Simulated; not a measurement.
**Run report: BP, single-point calculation**

- system: BP (F-43m, 2 atoms in the cell)
- method: DFT, PBE, plane waves, PAW, no spin polarisation

The structure derives from an entry of the Crystallography Open Database. Figures and captions count atoms from 1; the log counts them from 0 in places.

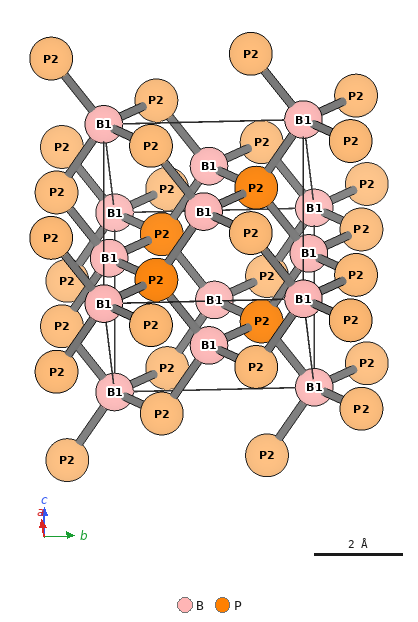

**Figure 1.** The input geometry (ball-and-stick view of the cell 4 times as large as that of the calculation, set on its symmetry axes, seen at an oblique angle; neighbours outside the cell are drawn fainter; atoms are numbered from 1 in the order of the input). An atom can appear more than once, as a periodic image.

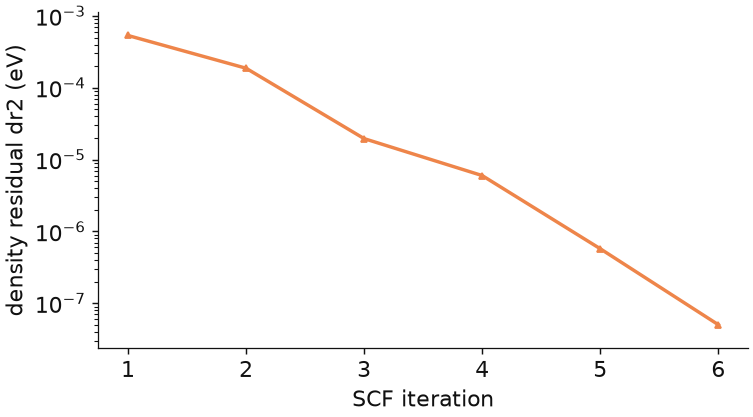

**Figure 2.** Convergence of the self-consistent field: density residual dr2 against the SCF iteration. The residual falls at every step.

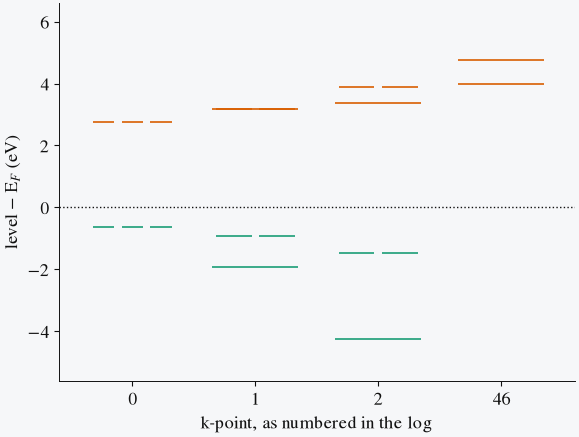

**Figure 3.** Kohn–Sham levels near the Fermi level (dotted) at the few k-points that the log prints; levels within 0.02 eV of each other stand side by side. Among these points the highest filled and lowest empty levels are 3.39 eV apart; the gap on the full mesh, 1.25 eV, has an edge at a point that isn't printed.

The input and output of the run follow.

**Input file**
```yaml
crystal:
  lattice:
    - [0.0, 2.2741519229, 2.2741519229]
    - [2.2741519229, 0.0, 2.2741519229]
    - [2.2741519229, 2.2741519229, 0.0]
  atoms:
    - { symbol: B, position: [0.0, 0.0, 0.0] }
    - { symbol: P, position: [0.25, 0.25, 0.25] }
basis:
  ecutwfc: 420
  ecutrho_ratio: 8
  xc_grid: 2
kpoints:
  mp_grid: { grid: [10, 10, 10] }
hamiltonian:
  xc: pbe
scf:
  occupations: { method: gaussian, width: 0.02 }
output:
  forces: true
  eigenvalues: true
  stress: true
```

Launch command:
```bash
dft run input.yaml --threads 1 --pin off --max-ram 2560MiB --backend cpu --events-out ev --progress --plain --runs-dir out
```

**Log**
```
Engine: dft, aarch64-unknown-linux-gnu
Pseudopotentials: kind: paw
Pseudopotential: B, paw, valence charge 3, recommended cutoff 420 eV (normal), B.paw
Pseudopotential: P, paw, valence charge 5, recommended cutoff 420 eV (normal), P.paw
Functional definition: PBE
  parameter kappa = 0.804
  parameter beta = 0.06672455060314922
  exchange = pbe_x(kappa = kappa, mu = beta*pi^2/3)
  correlation = pbe_c(beta = beta)
Crystal: 2 atoms, lattice volume = 23.523 Å³
Basis set: ecut = 420 eV, 459 PW (Γ), exchange–correlation on 64×64×64 points (8 copies of the dense FFT grid, shifted against one another)
Bands: 8, of which v1, the nominal top of the filled ones, is band 4 counted from 1 (3 counted from 0)
Symmetry: 24 space group operations
Space group: F-43m (ITA 216), of the structure as read, at distance tolerance 2.9e-5 Å
k-points: 47 of 1000 (time reversal used)
Non-local potential: B, projectors of the file, l = 0: 2, l = 1: 2, l = 2: 1
Non-local potential: P, projectors of the file, l = 0: 2, l = 1: 2, l = 2: 2
PAW form: soft (Blöchl's): semilocal exchange-correlation on the pseudo side does not see the compensation charge
PAW one-centre angular grid: B, 110 points (default); XC on 64 Gauss nodes
PAW one-centre angular grid: P, 110 points (default); XC on 64 Gauss nodes
Initial density: superposition of atomic densities (neutral atoms: chi_scale 0, normalization atom), corrected by the library's trained network
Initial wavefunctions: pseudopotential atomic-orbital guess
Functional: x = pbe(κ = 0.804, μ = 0.2195149727645171), c = pbe(β = 0.06672455060314922)
SCF iter   1: F=—  HF=-912.446933 eV  |F-HF|=—  |Δ(HF+E_count)|=         —  Δρ=1.59e-3  dr2=5.34e-4  ethr=1.77e-3  ⟨swp⟩=6.2  Hψ=3525  notcnv=0
preconditioner: auto → none  [insulator: Δε(μ)=1.248 eV  Ē_g=12.749 eV  σ=0.020 eV  W_gap=1.00  n_scr=0 (ndim 8)  ℏωp=21.7 eV  f_vac=0.000  D(μ)=0.00/eV (n_scr^D=0)  ε∞_Penn≈3.9]
SCF iter   2: F=—  HF=-912.447028 eV  |F-HF|=—  |Δ(HF+E_count)|=   9.59e-5  Δρ=8.98e-4  dr2=1.87e-4  ethr=6.68e-6  ⟨swp⟩=2.0  Hψ=1005  notcnv=0
SCF iter   3: F=—  HF=-912.446989 eV  |F-HF|=—  |Δ(HF+E_count)|=   3.96e-5  Δρ=4.22e-4  dr2=1.96e-5  ethr=2.34e-6  ⟨swp⟩=2.0  Hψ=530  notcnv=0
SCF iter   4: F=—  HF=-912.447009 eV  |F-HF|=—  |Δ(HF+E_count)|=   2.00e-5  Δρ=1.42e-4  dr2=6.00e-6  ethr=2.44e-7  ⟨swp⟩=2.0  Hψ=563  notcnv=0
SCF iter   5: F=—  HF=-912.447007 eV  |F-HF|=—  |Δ(HF+E_count)|=   1.53e-6  Δρ=4.37e-5  dr2=5.75e-7  ethr=7.50e-8  ⟨swp⟩=2.0  Hψ=517  notcnv=0
SCF iter   6: F=-912.447007 eV  HF=-912.447007 eV  |F-HF|=3.65e-8  |Δ(HF+E_count)|=   1.50e-7  Δρ=1.29e-5  dr2=5.04e-8  ethr=1.25e-9  ⟨swp⟩=3.9  Hψ=2073  notcnv=0
SCF 1 converged in 6 iterations: F = -912.447007 eV  dr2 = 5.04e-8
  greatest PAW one-centre occupation: 0.774 electrons in one spin orbital (limit 2), on the P atom at site 1 (counted from 0), in its partial waves of l = 0
SCF converged after 6 iterations
Free energy (F): -912.447007 eV
Harris-Foulkes:  -912.447007 eV  (|F-HF|=3.65e-8)
Internal energy: -912.447007 eV  (E = F + TS)
E sigma→0 (E₀):  -912.447007 eV
Fermi energy:    9.797815 eV
--- Per-component energies (eV) ---
  E_band       = 21.651268
  E_kinetic    = 121.358465
  E_local      = -68.390833  (includes V_loc(G=0)·N_el)
  E_nonlocal   = 44.982894
  E_hartree    = 17.138136
  E_xc         = -94.745191
  E_vxc        = -100.383063  (∫ρ·V_xc dr)
  E_paw        = -647.945719  (= ΣΔE_a)
  E_vpaw       = -10.192788  (= ΣTr[D̂ρ^β])
  E_aug_tail   = -0.000000  (compensation charges beyond the density's cutoff)
  E_ewald      = -284.844758
  E_smearing   = -0.000000  (= −TS)
  E_closure    = 0.000000  (closes the sum)
  Σ components = -912.447007   (vs F -912.447007, Δ=0.00e0)
--- Forces (eV/Å), atoms counted from 1 ---
  atom   1  B      0.00000000    -0.00000000    -0.00000000
  atom   2  P     -0.00000000     0.00000000     0.00000000
  max |Σ_I F_I| component: 3.52e-16 eV/Å
--- Stress (GPa, compression-positive) ---
        0.014986      -0.000000      -0.000000
        0.000000       0.014986       0.000000
       -0.000000       0.000000       0.014986
  P = ⅓ Tr σ = 0.0150 GPa (0.150 kbar)
--- Band table (eV; the first three rows and the last of 47) ---
  k-point 0: bands = ["-6.2246", "9.1717", "9.1717", "9.1717", "12.5656", "12.5656", "12.5656", "16.4399"]
  k-point 1: bands = ["-6.0455", "7.8765", "8.8793", "8.8793", "12.9698", "12.9698", "12.9919", "16.9684"]
  k-point 2: bands = ["-5.5153", "5.5459", "8.3237", "8.3237", "13.1745", "13.6841", "13.6841", "18.1606"]
  k-point 46: bands = ["-1.1668", "1.0762", "3.6828", "3.8530", "13.7737", "14.5628", "17.3584", "17.8015"]
```

**Key numbers**

- outcome: converged
- space group (tolerance 0.01 Å): F-43m (216)
- electrons treated: 8
- free energy: −912.4470 eV
- Fermi energy: 9.798 eV
- gap on the k-point mesh: 1.25 eV
- pressure: 0.01 GPa
- largest force (length of the vector): under 0.001 eV/Å
- hardware: 1 thread of Arm Neoverse V2, 24 GiB of memory available, shared host
- wall time: 1.1 s
- peak memory: 0.28 GiB

**Notes**

Settings chosen away from the usual ones: basis.ecutrho_ratio set to 8; basis.xc_grid set to 2.
